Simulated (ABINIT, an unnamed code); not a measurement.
# CsI (Pm-3m): from Born charge to LO-TO splitting

Aim: work out the LO frequency and the static dielectric constant of CsI (Pm-3m) from one linear-response run, then check them.

Calculated with ABINIT 10.8.3; DFT LDA, scalar-relativistic, plane waves, PseudoDojo norm-conserving pseudopotentials.

### Step 1. Set-up

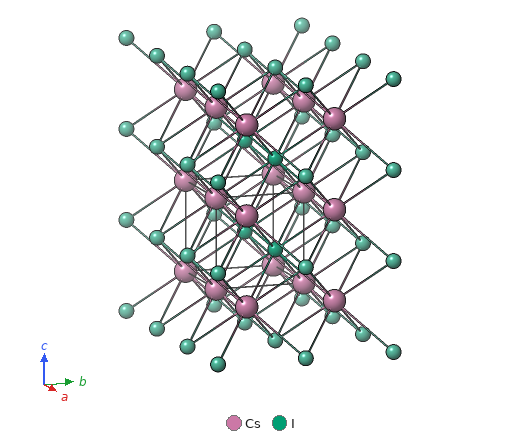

Start, viewed slightly off an axis; caesium pink, iodine teal. 2×1×2 cells are drawn. Some periodic images of atoms are drawn too.

Coordinates:

```
Cs I
1.0
     4.40059    0.00000    0.00000
     0.00000    4.40059    0.00000
     0.00000    0.00000    4.40059
Cs I
1 1
Direct
  0.00000 0.00000 0.00000
  0.50000 0.50000 0.50000
```

This is the cell after its relaxation at this level of theory, not the database cell from which that began.

### Step 2. What the response run gave

A linear-response run on the relaxed cell, with the response to an electric field; only its zone-centre results are used. Cutoff 31 Ha, k mesh 6×6×6 with shifts.

Numbers of over 12 decimals in the logs are rounded to 6 here.

Log:

```text
[banners, grids, parts of the stress and lines that vanish by symmetry left out]
- input  file    -> dfpt_gamma.abi
- output file    -> dfpt_gamma.abo
- root for input  files -> dfpt_gammai
[...]
DATASET    1 : space group Pm -3 m (#221); Bravais cP (primitive cubic)
[...]
nfft =       91125          nkpt =         108
[...]
DATASET    2 : space group Pm -3 m (#221); Bravais cP (primitive cubic)
[...]
nfft =       91125          nkpt =         108
[...]
== DATASET  1 ==================================================================
[...]
cutoff_energies: {ecut:  31.0, pawecutdg:  -1.0, }
[...]
- 53.00000   7.00000  180309                  znucl, zion, pspdat
[...]
Perturbation : derivative vs k along direction   1
[...]
-ETOT  1  -10.573662372748     -1.057E+01 2.096E-02 0.000E+00
 ETOT  2  -10.580445453332     -6.783E-03 3.846E-04 0.000E+00
 ETOT  3  -10.580813516349     -3.681E-04 3.432E-05 0.000E+00
 ETOT  4  -10.580844043839     -3.053E-05 3.660E-06 0.000E+00
 ETOT  5  -10.580846940225     -2.896E-06 3.322E-07 0.000E+00
[...]
At SCF step   20   max residual=  9.99E-21 < tolwfr=  1.00E-20 =>converged.
[...]
Perturbation : derivative vs k along direction   2
[...]
-ETOT  1  -10.573690961209     -1.057E+01 1.570E-02 0.000E+00
[...]
At SCF step   20   max residual=  9.99E-21 < tolwfr=  1.00E-20 =>converged.
[...]
Perturbation : derivative vs k along direction   3
[...]
-ETOT  1  -10.573662359346     -1.057E+01 2.096E-02 0.000E+00
[...]
At SCF step   20   max residual=  9.99E-21 < tolwfr=  1.00E-20 =>converged.
[...]
1        1       1.4349151094    0.0000000000
     1        2       0.0000000000    0.0000000000
     1        3       0.0000000000    0.0000000000
     2        1       0.0000000000    0.0000000000
     2        2       1.4349151093   -0.0000000000
     2        3       0.0000000000    0.0000000000
     3        1       0.0000000000    0.0000000000
     3        2       0.0000000000    0.0000000000
     3        3       1.4349151093    0.0000000000
[...]
== DATASET  2 ==================================================================
[...]
cutoff_energies: {ecut:  31.0, pawecutdg:  -1.0, }
[...]
Perturbation : displacement of atom   1   along direction   1
[...]
-ETOT  1   1.156221     -6.659E+02 3.193E+00 1.024E+02
[...]
At SCF step   11       vres2   =  7.20E-11 < tolvrs=  1.00E-10 =>converged.
[...]
Perturbation : displacement of atom   2   along direction   1
[...]
-ETOT  1   1.035777     -3.137E+02 3.348E+00 8.098E+02
[...]
At SCF step   12       vres2   =  4.86E-11 < tolvrs=  1.00E-10 =>converged.
[...]
Perturbation : homogeneous electric field along direction   1
[...]
-ETOT  1  -60.258921825737     -6.026E+01 4.328E-01 3.328E+04
[...]
ETOT 12  -70.617929729289     -8.104E-11 1.739E-11 3.629E-09
 ETOT 13  -70.617929729299     -9.564E-12 2.227E-12 4.801E-11
 At SCF step   13       vres2   =  4.80E-11 < tolvrs=  1.00E-10 =>converged.
[...]
Dielectric tensor, in cartesian coordinates,
[...]
1    4   1    4         3.7030588604        -0.0000000000
   1    4   2    4        -0.0000000000        -0.0000000000
   1    4   3    4        -0.0000000000        -0.0000000000
   2    4   1    4        -0.0000000000        -0.0000000000
   2    4   2    4         3.7030588604        -0.0000000000
   2    4   3    4        -0.0000000000        -0.0000000000
   3    4   1    4        -0.0000000000        -0.0000000000
   3    4   2    4        -0.0000000000        -0.0000000000
   3    4   3    4         3.7030588604        -0.0000000000
  Effective charges, in cartesian coordinates,
[...]
1    1   1    4         1.3170173065         0.0000000000
   2    1   1    4         0.0000000000         0.0000000000
   3    1   1    4         0.0000000000         0.0000000000
   1    2   1    4        -1.3122855058         0.0000000000
   2    2   1    4         0.0000000000         0.0000000000
[...]
Effective charges, in cartesian coordinates,
[...]
2    4   1    2         0.0000000000         0.0000000000
   3    4   1    2         0.0000000000         0.0000000000
   1    4   2    2         0.0000000000         0.0000000000
   2    4   2    2        -1.3122857002         0.0000000000
   3    4   2    2         0.0000000000         0.0000000000
   1    4   3    2         0.0000000000         0.0000000000
   2    4   3    2         0.0000000000         0.0000000000
   3    4   3    2        -1.3122857002         0.0000000000
  Phonon wavevector (reduced coordinates) :  0.00000  0.00000  0.00000
 Phonon energies in Hartree :
[...]
Phonon frequencies in cm-1    :
- -8.471938E-02 -8.471885E-02 -8.471729E-02  6.842869E+01  6.842869E+01
-  6.842869E+01
  Phonon at Gamma, with non-analyticity in the
[...]
Phonon energies in Hartree :
[...]
Phonon frequencies in cm-1    :
- -8.471938E-02 -8.471885E-02 -8.214746E-03  6.842869E+01  6.842869E+01
-  9.398653E+01
  Phonon at Gamma, with non-analyticity in the
[...]
Phonon energies in Hartree :
[...]
Phonon frequencies in cm-1    :
- -8.471938E-02 -8.471729E-02 -8.230813E-03  6.842869E+01  6.842869E+01
-  9.398653E+01
  Phonon at Gamma, with non-analyticity in the
[...]
Phonon energies in Hartree :
[...]
Phonon frequencies in cm-1    :
- -8.471885E-02 -8.471729E-02 -8.236220E-03  6.842869E+01  6.842869E+01
-  9.398653E+01
[...]
fcart2     0.0000000000E+00  0.0000000000E+00  0.0000000000E+00
           strten2     0.0000000000E+00  0.0000000000E+00  0.0000000000E+00
================================================================================
```

```
                       quantity    value
             cell volume Ω (Å³)   85.218
                 mass of Cs (u)  132.905
                  mass of I (u)  126.904
     Born charge of Cs, raw (e)    1.317
      Born charge of I, raw (e)   -1.312
                             ε∞    3.703
ω(TO) after the sum rule (cm⁻¹)     68.4
```

### Step 3. The calculation

The charges must sum to zero over the cell; taking off their mean, 0.002 e, leaves Z* = 1.315 e on Cs. In the polar mode Cs moves against I, so the reduced mass is μ = 132.91 × 126.90 / 259.81 = 64.918 u.

A longitudinal wave builds up a field that adds to the restoring force: ω(LO)² = ω(TO)² + 4π Z*² / (μ Ω ε∞), in Hartree atomic units. With μ = 118338 electron masses and Ω = 575.08 bohr³ the second term is 8.6181e-08 Ha², or 4151 cm⁻² (1 Ha = 219474.6 cm⁻¹).

So ω(LO) = √(4683 + 4151) = 94.0 cm⁻¹, and by the Lyddane-Sachs-Teller relation ε₀ = ε∞ (ω(LO)/ω(TO))² = 6.99.

### Step 4. Check against the program

The analysis program adds the same non-analytic term to the full matrix.

Log:

```text
[banners, grids, parts of the stress and lines that vanish by symmetry left out]
-outvars_anaddb: echo values of input variables ----------------------

 Flags :
[...]
Dielectric Tensor and Effective Charges
[...]
Effective charge tensors after
[...]
Phonon wavevector (reduced coordinates) :  0.00000  0.00000  0.00000
 Phonon energies in Hartree :
[...]
Phonon energies in meV     :
-  0.000000E+00  0.000000E+00  0.000000E+00  8.484083E+00  8.484083E+00
-  8.484083E+00
 Phonon frequencies in cm-1    :
-  0.000000E+00  0.000000E+00  0.000000E+00  6.842875E+01  6.842875E+01
-  6.842875E+01
 Phonon frequencies in Thz     :
-  0.000000E+00  0.000000E+00  0.000000E+00  2.051442E+00  2.051442E+00
-  2.051442E+00
 Phonon energies in Kelvin  :
-  0.000000E+00  0.000000E+00  0.000000E+00  9.845370E+01  9.845370E+01
-  9.845370E+01
[...]
-  1  0.00000000E+00  0.00000000E+00 -1.45308951E-03
-     0.00000000E+00  0.00000000E+00  0.00000000E+00
-  2  0.00000000E+00  0.00000000E+00 -1.45308768E-03
-     0.00000000E+00  0.00000000E+00  0.00000000E+00
[...]
-  1  0.00000000E+00 -1.45308951E-03  0.00000000E+00
-     0.00000000E+00  0.00000000E+00  0.00000000E+00
-  2  0.00000000E+00 -1.45308768E-03  0.00000000E+00
-     0.00000000E+00  0.00000000E+00  0.00000000E+00
[...]
-  1  1.45308951E-03  0.00000000E+00  0.00000000E+00
-     0.00000000E+00  0.00000000E+00  0.00000000E+00
-  2  1.45308768E-03  0.00000000E+00  0.00000000E+00
-     0.00000000E+00  0.00000000E+00  0.00000000E+00
[...]
-  1  0.00000000E+00  0.00000000E+00  1.41990379E-03
-     0.00000000E+00  0.00000000E+00  0.00000000E+00
-  2  0.00000000E+00  0.00000000E+00 -1.48704897E-03
-     0.00000000E+00  0.00000000E+00  0.00000000E+00
[...]
-  1  0.00000000E+00 -1.41990379E-03  0.00000000E+00
-     0.00000000E+00  0.00000000E+00  0.00000000E+00
-  2  0.00000000E+00  1.48704897E-03  0.00000000E+00
-     0.00000000E+00  0.00000000E+00  0.00000000E+00
[...]
-  1  1.41990379E-03  0.00000000E+00  0.00000000E+00
-     0.00000000E+00  0.00000000E+00  0.00000000E+00
-  2 -1.48704897E-03  0.00000000E+00  0.00000000E+00
-     0.00000000E+00  0.00000000E+00  0.00000000E+00
[...]
-     1         -0.000000     0.000000    -0.000001     0.000001
-     2          0.000000    -0.000001    -0.000000     0.000001
-     3          0.000001     0.000000     0.000000     0.000001
-     4         -0.000000     0.000003     1.858702     1.858702
-     5          0.000000    -1.858702     0.000003     1.858702
-     6          1.858702     0.000000    -0.000000     1.858702
[...]
-   1     Real    0.0000E+00  0.0000E+00  0.0000E+00  0.0000E+00  0.0000E+00  0.0000E+00  0.0000E+00
[...]
-  1.165307E+01
 Phonon frequencies in cm-1    :
-  0.000000E+00  0.000000E+00  0.000000E+00  6.842875E+01  6.842875E+01
-  9.398837E+01
 Phonon frequencies in Thz     :
-  0.000000E+00  0.000000E+00  0.000000E+00  2.051442E+00  2.051442E+00
-  2.817700E+00
 Phonon energies in Kelvin  :
-  0.000000E+00  0.000000E+00  0.000000E+00  9.845370E+01  9.845370E+01
-  1.352283E+02
[...]
-  1  0.00000000E+00  0.00000000E+00 -1.45308951E-03
-     0.00000000E+00  0.00000000E+00  0.00000000E+00
-  2  0.00000000E+00  0.00000000E+00 -1.45308768E-03
-     0.00000000E+00  0.00000000E+00  0.00000000E+00
[...]
Phonon at Gamma, with non-analyticity in the
[...]
Phonon energies in Hartree :
[...]
Phonon energies in meV     :
-  0.000000E+00  0.000000E+00  0.000000E+00  8.484083E+00  8.484083E+00
-  1.165307E+01
 Phonon frequencies in cm-1    :
-  0.000000E+00  0.000000E+00  0.000000E+00  6.842875E+01  6.842875E+01
-  9.398837E+01
 Phonon frequencies in Thz     :
-  0.000000E+00  0.000000E+00  0.000000E+00  2.051442E+00  2.051442E+00
-  2.817700E+00
 Phonon energies in Kelvin  :
-  0.000000E+00  0.000000E+00  0.000000E+00  9.845370E+01  9.845370E+01
-  1.352283E+02
[...]
Phonon at Gamma, with non-analyticity in the
[...]
Phonon energies in Hartree :
[...]
Phonon energies in meV     :
-  0.000000E+00  0.000000E+00  0.000000E+00  8.484083E+00  8.484083E+00
-  1.165307E+01
 Phonon frequencies in cm-1    :
-  0.000000E+00  0.000000E+00  0.000000E+00  6.842875E+01  6.842875E+01
-  9.398837E+01
 Phonon frequencies in Thz     :
-  0.000000E+00  0.000000E+00  0.000000E+00  2.051442E+00  2.051442E+00
-  2.817700E+00
 Phonon energies in Kelvin  :
-  0.000000E+00  0.000000E+00  0.000000E+00  9.845370E+01  9.845370E+01
-  1.352283E+02
[...]
-  1  1.59647950E-06 -1.45308065E-03 -4.77350905E-06
-     0.00000000E+00  0.00000000E+00  0.00000000E+00
-  2  1.59619080E-06 -1.45307911E-03 -4.77378974E-06
-     0.00000000E+00  0.00000000E+00  0.00000000E+00
[...]
-  1  1.45308801E-03  1.59227652E-06  1.19645057E-06
-     0.00000000E+00  0.00000000E+00  0.00000000E+00
-  2  1.45308647E-03  1.59256113E-06  1.19673568E-06
-     0.00000000E+00  0.00000000E+00  0.00000000E+00
[...]
-  1  1.45370370E-04  9.23414199E-04 -1.06878457E-03
-     0.00000000E+00  0.00000000E+00  0.00000000E+00
-  2 -1.52244723E-04 -9.67081108E-04  1.11932583E-03
-     0.00000000E+00  0.00000000E+00  0.00000000E+00
[...]
-  1  1.15019649E-03 -7.00992681E-04 -4.49203814E-04
-     0.00000000E+00  0.00000000E+00  0.00000000E+00
-  2 -1.20458761E-03  7.34141601E-04  4.70446006E-04
-     0.00000000E+00  0.00000000E+00  0.00000000E+00
[...]
Direction                     Dielectric constant
[...]
0.00000   0.00000   1.00000      6.98605001
   1.00000   1.00000   1.00000      6.98605001
-
```

```
    quantity  by hand  program
ω(LO) (cm⁻¹)     94.0     94.0
          ε₀     6.99     6.99
```

### Step 5. Outcome

- TO mode: 68.43 cm⁻¹
- LO mode: 93.99 cm⁻¹
- static dielectric constant: 6.986

In words: The LO mode of CsI (Pm-3m) lies at 94 cm⁻¹, 26 cm⁻¹ above the TO mode; the formula meets the program within 0.1 cm⁻¹, as it must for a cubic crystal with one polar mode. ω(LO)² − ω(TO)² goes with Z*²/ε∞: an error of 5 % in ε∞ would move the LO mode by 1.1 cm⁻¹, and semilocal functionals tend to overestimate ε∞. These are harmonic values at zero temperature, at the volume of this functional, for the structure held cubic; stability elsewhere in the zone is no part of this calculation.

Wall times in the study that this comes from, which may hold more runs than are used here (ABINIT, LDA, CsI, 2 atoms, k-mesh 6×6×6, cutoff 31 Ha), on shared hosts:

| run | hardware | wall time |
| --- | --- | --- |
| single point | 2 MPI ranks of Arm Neoverse V2 | 11 s |
| zone-centre linear response | 2 MPI ranks of Arm Neoverse V2 | 6.3 min |
| zone-centre analysis | 1 thread of Arm Neoverse V2 | 0.55 s |

Each time is that of one step. Some steps read the files of earlier runs, which need not all be listed here.

[Host names and launcher messages were left out of these logs when they were recorded.]

[Logs are printed without paths, hosts, clocks, repeated set-up lines and the standing remarks that a program may print on its own settings, such as how far it seeks lower states.]

[Hosts, paths, dates, database ids (printed as entryN), source tags and the programs' standing remarks are cut or masked in the printed files.]
